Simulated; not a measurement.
# SiH₃+ (triplet): from Hartree-Fock to the top rungs, cc-pVDZ, part 2 of 2

Gaussian basis; cc-pVDZ, core rule «outside noble gas», up to 5 orbitals frozen. Earlier steps stand in the parts before.

**8. CCSDT(Q) on UHF**

in.yaml

```yaml
crystal:
  periodic: [false, false, false]
  atoms:
    - {symbol: Si, position_ang: [0.000000, 0.000000, 0.000000]}
    - {symbol: H, position_ang: [1.471943, 0.014227, -0.000096]}
    - {symbol: H, position_ang: [-0.748293, 1.267623, -0.002905]}
    - {symbol: H, position_ang: [-0.723650, -1.281850, 0.003001]}
basis:
  gaussian: {orbitals: cc-pVDZ}
total_charge: 1
magnetization: {spin_polarized: true, initial_magnetization: 2}
correlation: {method: ccsdt_q, electrons: outside_noble_gas}
```

Command:

```bash
> dft run in.yaml --threads 1 --pin off --events-out ev --progress --plain --max-ram 2393MiB
```

Standard output (excerpt; [...] marks lines left out):

```text
Functional definition: HF
  name "HF"
  cite "Fock, Z. Phys. 61, 126 (1930) doi:10.1007/BF01340294"
  parent pbe
[...]
612 factors; integrals over basis functions are off by at most 2.4e-7 eV
[...]
mean field -7895.51387793 eV, -290.1547832423 hartree, gradient 3.0e-6 eV, S^2 2.007396; 9 other end points of the search recorded, 0 dependent functions left out
determinant -7895.51387793 eV, -290.1547832423 hartree, with singles and doubles -7898.37074706 eV, -290.2597712465 hartree
determinant -7895.46740447 eV, -290.1530753741 hartree, with singles and doubles -7898.40002078 eV, -290.2608470357 hartree
determinant -7895.51387793 eV, -290.1547832423 hartree, with singles and doubles -7898.38610495 eV, -290.2603356385 hartree
determinant -7895.46740447 eV, -290.1530753741 hartree, with singles and doubles -7898.40034625 eV, -290.2608589967 hartree
5 core orbitals not correlated: weight in the atoms' cores, before any rotation towards them, 1.000 or more for the frozen orbitals, at most 0.000 for the correlated occupied ones
reference -7895.46740447 eV, -290.1530753741 hartree; 4, 2 occupied and 24, 26 virtual orbitals, 612 factors
second order -2.15057101 eV of doubles, -0.00000000 eV of singles
cycle   1  -2.63968029 eV  change   -4.9e-1 eV  update   6.8e-2
[...]
cycle  15  -3.02718082 eV  change   -2.7e-7 eV  update   2.9e-7
perturbative correction -0.00280099 eV, -0.0001029344 hartree
Total energy: -7898.49738627 eV, -290.2644251516 hartree
```

Run time: 6 s. Hardware: 1 thread of Arm Neoverse V1, shared host.

From the report: ⟨S²⟩ of the determinant 2.061 (pure triplet: 2.00); correlation -3.0300 eV; T1 0.025; largest double amplitude 0.10.

**9. CISDTQ**

in.yaml: that of step 8 with these lines changed.

```diff
@@ -10,3 +10,3 @@
 total_charge: 1
-magnetization: {spin_polarized: true, initial_magnetization: 2}
-correlation: {method: ccsdt_q, electrons: outside_noble_gas}
+magnetization: {spin_polarized: false, initial_magnetization: 2}
+correlation: {active_space: {ras: {orbitals: [2, 2, 24], electrons: 6, max_holes: 4, max_particles: 4}, fixed_orbitals: true}}
```

Same command.

Standard output:

```text
Functional definition: HF
  name "HF"
  cite "Fock, Z. Phys. 61, 126 (1930) doi:10.1007/BF01340294"
  parent pbe
  exchange = exact_x
  correlation = 0
311 factors; integrals over basis functions are off by at most 1.2e-3 eV
mean field evaluation 1: about -7894.6158 eV, gradient 8.8e0 eV
mean field evaluation 2: about -7894.6174 eV, gradient 8.8e0 eV
mean field evaluation 4: about -7895.1650 eV, gradient 3.1e-1 eV
mean field evaluation 8: about -7895.1655 eV, gradient 6.2e-5 eV
mean field evaluation 16: about -7895.4437 eV, gradient 1.0e-1 eV
mean field evaluation 32: about -7895.4438 eV, gradient 2.1e-2 eV
mean field -7895.44385462 eV, -290.1522099334 hartree, gradient 9.0e-7 eV, S^2 2.000000; 5 other end points of the search recorded, 0 dependent functions left out
reference -7895.44385462 eV, -290.1522099334 hartree; 9, 7 occupied and 24, 26 virtual orbitals, 311 factors
state -7898.49605126 eV, -290.2643760907 hartree
Total energy: -7898.49605126 eV, -290.2643760907 hartree
```

Run time: 11 s. Hardware: 1 thread of Arm Neoverse V1, shared host.

From the report: 1,076,638 determinants.

**10. CASSCF and MRCISD+Q, 6 electrons in 7 orbitals**

in.yaml: that of step 9 with these lines changed.

```diff
@@ -11,2 +11,2 @@
 magnetization: {spin_polarized: false, initial_magnetization: 2}
-correlation: {active_space: {ras: {orbitals: [2, 2, 24], electrons: 6, max_holes: 4, max_particles: 4}, fixed_orbitals: true}}
+correlation: {method: fic_mrcisd_q, electrons: outside_noble_gas, active_space: {window: {electrons: 6, orbitals: 7}, shells: [{species: H, l: s, shell: 1}, {species: Si, l: s, shell: 3}, {species: Si, l: p, shell: 3}]}}
```

Launched as before.

Standard output (excerpt; [...] marks lines left out):

```text
Functional definition: HF
  name "HF"
  cite "Fock, Z. Phys. 61, 126 (1930) doi:10.1007/BF01340294"
  parent pbe
[...]
612 factors; integrals over basis functions are off by at most 2.4e-7 eV
[...]
mean field -7895.44389475 eV, -290.1522114081 hartree, gradient 1.4e-6 eV, S^2 2.000000; 5 other end points of the search recorded, 0 dependent functions left out
reference -7895.44389475 eV, -290.1522114081 hartree; 9, 7 occupied and 24, 26 virtual orbitals, 612 factors
state -7896.83101990 eV, -290.2031873172 hartree
contracted CI cycle   1: correlation 0.00000000 eV, 0.0000000000 hartree, residual 9.09e0 eV
contracted CI cycle   2: correlation -1.52762425 eV, -0.0561391557 hartree, residual 1.93e0 eV
contracted CI cycle   3: correlation -1.58956790 eV, -0.0584155428 hartree, residual 4.24e-1 eV
contracted CI cycle   4: correlation -1.59247074 eV, -0.0585222202 hartree, residual 9.74e-2 eV
contracted CI cycle   5: correlation -1.59262616 eV, -0.0585279318 hartree, residual 2.20e-2 eV
contracted CI cycle   6: correlation -1.59263471 eV, -0.0585282459 hartree, residual 4.92e-3 eV
contracted CI cycle   7: correlation -1.59263510 eV, -0.0585282603 hartree, residual 1.10e-3 eV
state -7896.83101990 eV, -290.2031873172 hartree; corrected -7898.48384738 eV, -290.2639276067 hartree
Total energy: -7898.48384738 eV, -290.2639276067 hartree
Checks for a lower state left out: starts, orbital_swaps
```

Wall time 1.5 s (1 thread of Arm Neoverse V1, shared host).

From the report: 304 determinants; active occupations 1.96, 1.94, 1.01, 1.00, 0.05, 0.03, 0.01.

**11. CASSCF and NEVPT2, 6 electrons in 7 orbitals**

in.yaml

```yaml
crystal:
  periodic: [false, false, false]
  atoms:
    - {symbol: Si, position_ang: [0.000000, 0.000000, 0.000000]}
    - {symbol: H, position_ang: [1.471943, 0.014227, -0.000096]}
    - {symbol: H, position_ang: [-0.748293, 1.267623, -0.002905]}
    - {symbol: H, position_ang: [-0.723650, -1.281850, 0.003001]}
basis:
  gaussian: {orbitals: cc-pVDZ}
total_charge: 1
magnetization: {spin_polarized: false, initial_magnetization: 2}
correlation: {method: sc_nevpt2, electrons: outside_noble_gas, active_space: {window: {electrons: 6, orbitals: 7}, shells: [{species: H, l: s, shell: 1}, {species: Si, l: s, shell: 3}, {species: Si, l: p, shell: 3}]}}
```

Launched as before.

Standard output:

```text
Functional definition: HF
  name "HF"
  cite "Fock, Z. Phys. 61, 126 (1930) doi:10.1007/BF01340294"
  parent pbe
  exchange = exact_x
  correlation = 0
612 factors; integrals over basis functions are off by at most 2.4e-7 eV
mean field evaluation 1: about -7894.6157 eV, gradient 8.8e0 eV
mean field evaluation 2: about -7894.6174 eV, gradient 8.8e0 eV
mean field evaluation 4: about -7895.1650 eV, gradient 3.1e-1 eV
mean field evaluation 8: about -7895.1656 eV, gradient 6.1e-5 eV
mean field evaluation 16: about -7895.3052 eV, gradient 1.0e0 eV
mean field evaluation 32: about -7895.1656 eV, gradient 1.9e-5 eV
mean field -7895.44389475 eV, -290.1522114081 hartree, gradient 1.4e-6 eV, S^2 2.000000; 5 other end points of the search recorded, 0 dependent functions left out
reference -7895.44389475 eV, -290.1522114081 hartree; 9, 7 occupied and 24, 26 virtual orbitals, 612 factors
state -7896.83101990 eV, -290.2031873172 hartree
state -7896.83101990 eV, -290.2031873172 hartree; corrected -7898.03669939 eV, -290.2474952210 hartree
Total energy: -7898.03669939 eV, -290.2474952210 hartree
Checks for a lower state left out: starts, orbital_swaps
```

Wall time 0.94 s (1 thread of Arm Neoverse V1, shared host).

From the report: 304 determinants; active occupations 1.96, 1.94, 1.01, 1.00, 0.05, 0.03, 0.01.

**12. Full CI**

in.yaml: that of step 11 with these lines changed.

```diff
@@ -11,2 +11,2 @@
 magnetization: {spin_polarized: false, initial_magnetization: 2}
-correlation: {method: sc_nevpt2, electrons: outside_noble_gas, active_space: {window: {electrons: 6, orbitals: 7}, shells: [{species: H, l: s, shell: 1}, {species: Si, l: s, shell: 3}, {species: Si, l: p, shell: 3}]}}
+correlation: {method: fci, electrons: outside_noble_gas}
```

Launched as before.

Standard output (excerpt; [...] marks lines left out):

```text
Functional definition: HF
  name "HF"
  cite "Fock, Z. Phys. 61, 126 (1930) doi:10.1007/BF01340294"
  parent pbe
[...]
612 factors; integrals over basis functions are off by at most 2.4e-7 eV
[...]
mean field -7895.44389475 eV, -290.1522114081 hartree, gradient 1.4e-6 eV, S^2 2.000000; 5 other end points of the search recorded, 0 dependent functions left out
[...]
determinant -7895.44389475 eV, -290.1522114081 hartree, with singles and doubles -7898.37080603 eV, -290.2597734135 hartree
determinant -7895.16557462 eV, -290.1419833320 hartree, with singles and doubles -7898.39248158 eV, -290.2605699753 hartree
determinant -7895.44389475 eV, -290.1522114081 hartree, with singles and doubles -7898.38405155 eV, -290.2602601773 hartree
determinant -7895.16557462 eV, -290.1419833320 hartree, with singles and doubles -7898.39269219 eV, -290.2605777150 hartree
5 core orbitals not correlated: weight in the atoms' cores, before any rotation towards them, 1.000 or more for the frozen orbitals, at most 0.000 for the correlated occupied ones
reference -7895.44389475 eV, -290.1522114081 hartree; 4, 2 occupied and 24, 26 virtual orbitals, 612 factors
state -7898.49757387 eV, -290.2644320460 hartree
5 core orbitals not correlated: weight in the atoms' cores, before any rotation towards them, 1.000 or more for the frozen orbitals, at most 0.000 for the correlated occupied ones
state -7898.49774421 eV, -290.2644383056 hartree
Total energy: -7898.49774421 eV, -290.2644383056 hartree
```

Wall time 37 s (1 thread of Arm Neoverse V1, shared host); peak memory 0.33 GiB.

From the report: 2,665,380 determinants, symmetry A2.

**13. Natural occupations**

Natural occupations of the FCI state about the gap (report; correlated orbitals 1 to 10): 1.947, 1.916, 1.006, 0.982, 0.051, 0.024, 0.018, 0.013, 0.010, 0.007. The count of effectively unpaired electrons, Σ n²(2 − n)², is 2.05; a single determinant of this spin has 2.

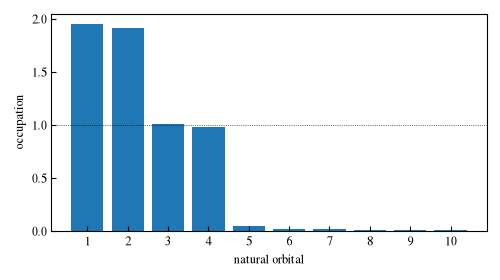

Natural occupations of the FCI state.

**14. All levels against the top one**

The yardstick is full CI for this spin, exact in this basis with these frozen cores. Rows without a time come out of other runs: HF, MP2 and CCSD of CCSD(T), CCSDT of CCSDT(Q), CASSCF and MRCISD of the multireference runs.

Differences are taken before rounding.

```csv
method,energy from the lowest RHF (meV),from FCI (meV),time
UHF,-70.0,+2983.9,0.9 s
RMP2,-2222.7,+831.2,
UMP2,-2174.1,+879.8,
CISD,-2867.1,+186.8,0.81 s
RCCSD,-2949.0,+104.9,
UCCSD,-2956.5,+97.4,
RCCSD(T),-3027.6,+26.3,1.1 s
UCCSD(T),-3028.3,+25.6,1.3 s
BCCD(T),-3027.5,+26.4,1.6 s
RCCSDT,-3050.2,+3.7,
UCCSDT,-3050.7,+3.2,
CISDTQ,-3052.2,+1.7,11 s
RCCSDT(Q),-3053.2,+0.7,4.6 s
UCCSDT(Q),-3053.5,+0.4,6 s
CASSCF valence,-1387.2,+1666.7,
NEVPT2 valence,-2592.8,+461.0,0.94 s
MRCISD valence,-2979.8,+74.1,
MRCISD+Q valence,-3040.0,+13.9,1.5 s
FCI,-3053.9,0,37 s
```

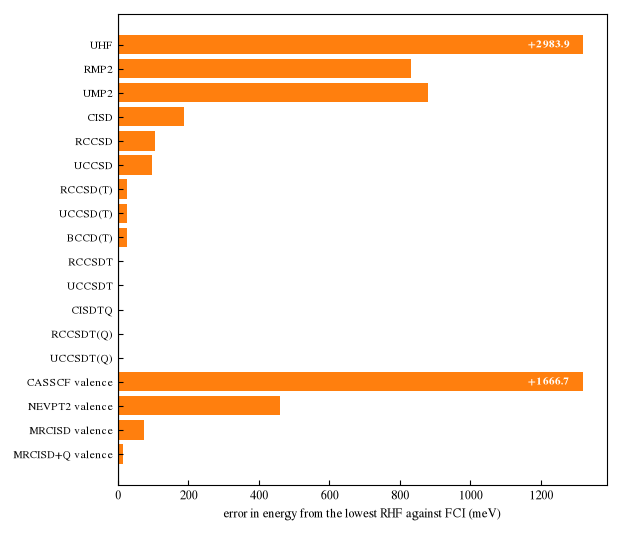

Deviations from FCI, method by method. Bars with a number in them are cut short.

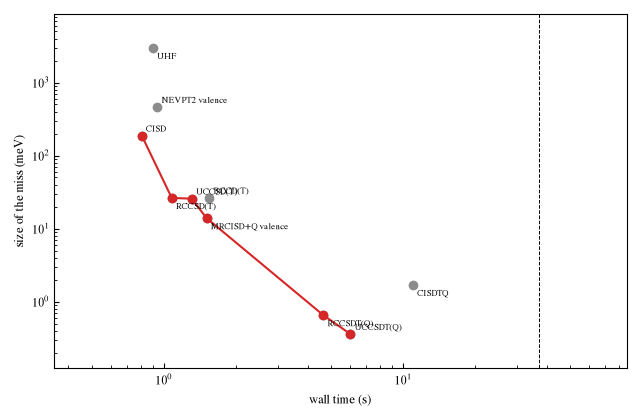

Accuracy for the time spent; red marks the levels that beat every quicker one drawn (of those quicker than the yardstick), and the dashed line is the time of FCI. Times are from a shared host.

Left out of the table: RHF (another determinant or state than the rows shown).

**15. Results**

This closing draws on all 2 parts.

| quantity | value |
| --- | --- |
| FCI below the RHF energy | -3.0539 eV |
| RMP2 from FCI | +831.2 meV |
| UMP2 from FCI | +879.8 meV |
| RCCSD from FCI | +104.9 meV |
| RCCSD(T) from FCI | +26.3 meV |
| UCCSD(T) from FCI | +25.6 meV |
| RCCSDT(Q) from FCI | +0.7 meV |
| UCCSDT(Q) from FCI | +0.4 meV |
| NEVPT2 valence from FCI | +461.0 meV |
| MRCISD+Q valence from FCI | +13.9 meV |
| levels within 1 kcal/mol (43 meV) | RCCSD(T), UCCSD(T), BCCD(T), RCCSDT, UCCSDT, CISDTQ, RCCSDT(Q), UCCSDT(Q), MRCISD+Q valence |
| T1 diagnostic | 0.027 |
| effectively unpaired electrons | 2.05 |

**Reading.** RCCSD(T) misses by +26.3 meV, 0.9 % of the correlation energy. One determinant dominates. Of the multireference levels listed MRCISD+Q valence comes nearest in total energy (+13.9 meV), which doesn't show that its space is the better one. Coupled cluster took another determinant than the lowest Hartree-Fock one. These misses are within one basis, not against nature; the frozen cores of restricted and unrestricted runs differ, which can shift their rows.

UCCSDT(Q) reaches 0.4 meV from the reference in 6 s, where FCI took 37 s; the quickest level in the cost chart, CISD, takes 0.81 s and misses by 186.8 meV.
